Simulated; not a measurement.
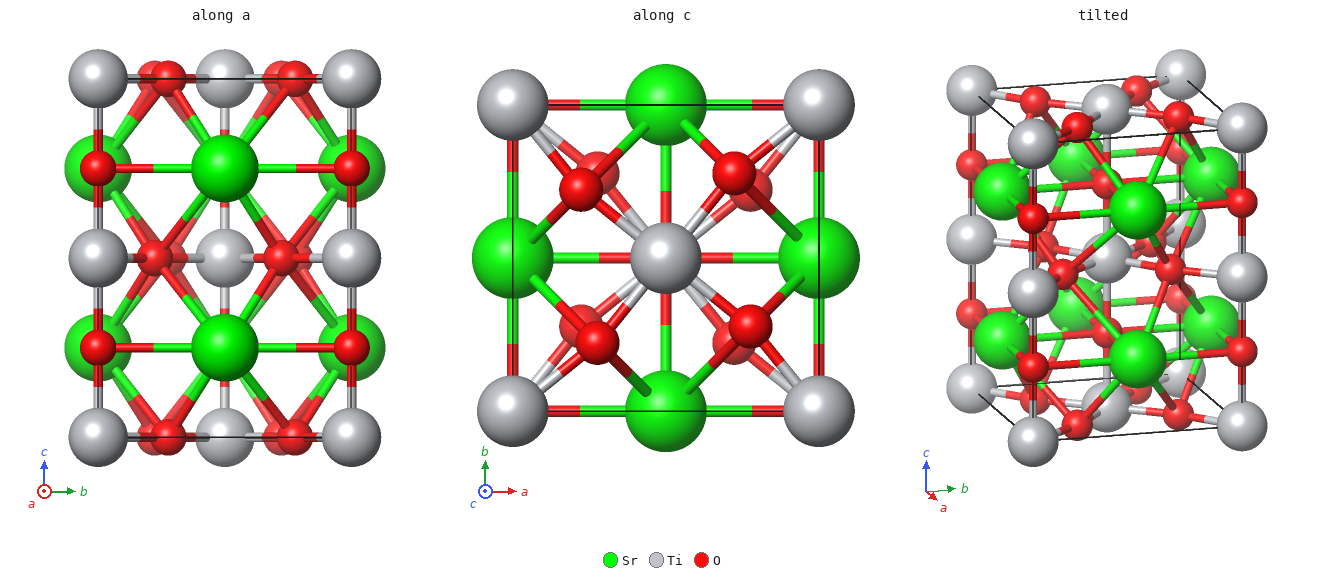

The image is a ball-and-stick drawing of a crystal, viewed along the a axis, along the c axis and slightly off an axis. The frame is the conventional unit cell; atoms at its boundary are shown with their periodic copies.

Sticks join O–Sr up to 3.25 Å, O–Ti up to 2.44 Å (cut-off distances).

> Determine the stoichiometry.

SrTiO3. The cell holds 4 Sr, 4 Ti, 12 O, counting shared atoms by their share.

> What are the crystal system and the lattice centring?

Body-centred tetragonal.

> Which space group does it belong to?

I4/mcm (No. 140), with Sr on 4b, Ti on 4c, O on 4a and O on 8h.

> Describe the environment of the O atoms.

Four Sr and two Ti in a distorted octahedral arrangement.

> What is the topology of the bonding, in broad terms?

The bonds build a three-dimensional framework.

Its origin is a structure as deposited in the Crystallography Open Database. The cell was then strained or its atoms displaced on purpose. The atoms were relaxed in a fixed cell with DFT, PBE, plane-wave PAW, scalar-relativistic, frozen cores.

At this level of theory the cell isn't at rest (compressed, at 14 GPa), so its distances can differ from those at equilibrium, the more so the softer the solid.

Run time: the run behind this (10 atoms in its input) needed 8.9 s on 4 threads of Intel Xeon 6975P-C (Granite Rapids), with a peak memory of 0.72 GiB. The command was `dft run input.yaml --threads 4 --pin off --max-ram 8192MiB --backend cpu --events-out ev --progress --plain --runs-dir out`. The host was shared with other jobs. The program was a development build.
